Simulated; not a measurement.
# Ga on the P site in GaP: how the atoms around it move

Ga on the P site in GaP, a crystal with space group F4̄3m: charge state −2, in a supercell of 54 atoms. The atoms were relaxed with PBE.

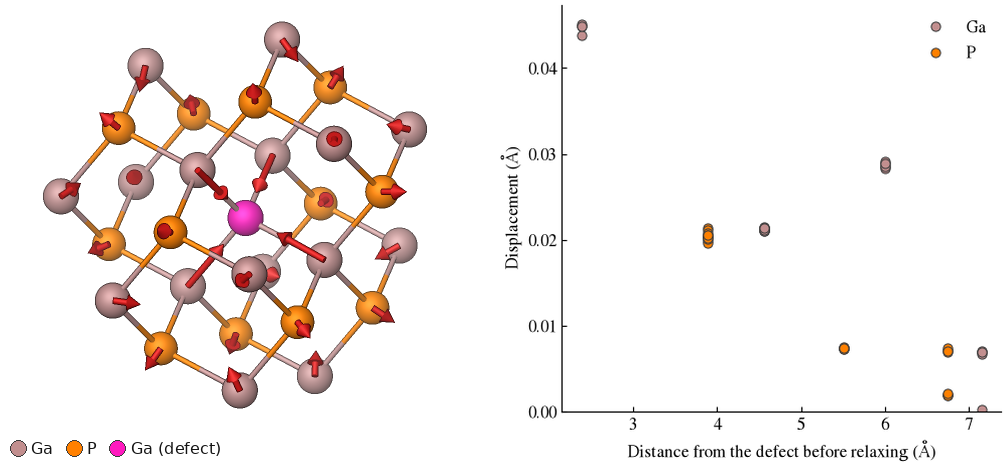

Left: the surroundings of the defect before relaxing, with arrows 33 times as long as the displacements. Right: how far each other atom moves.

The nearest neighbours of the Ga atom are four Ga. Their distance from it shrinks from 2.38 to 2.34 Å on average. The largest displacement of another atom is 0.05 Å; beyond 5.8 Å, half the shortest distance between a defect and its periodic image, no atom moves by more than 0.03 Å.

Cost of the run (relaxation of atoms, PBE, Ga14P13, 54 atoms, charge -2, k-mesh 1×1×1, cutoff 420 eV): 35 s of wall time on 4 threads of Arm Neoverse V1, shared host.
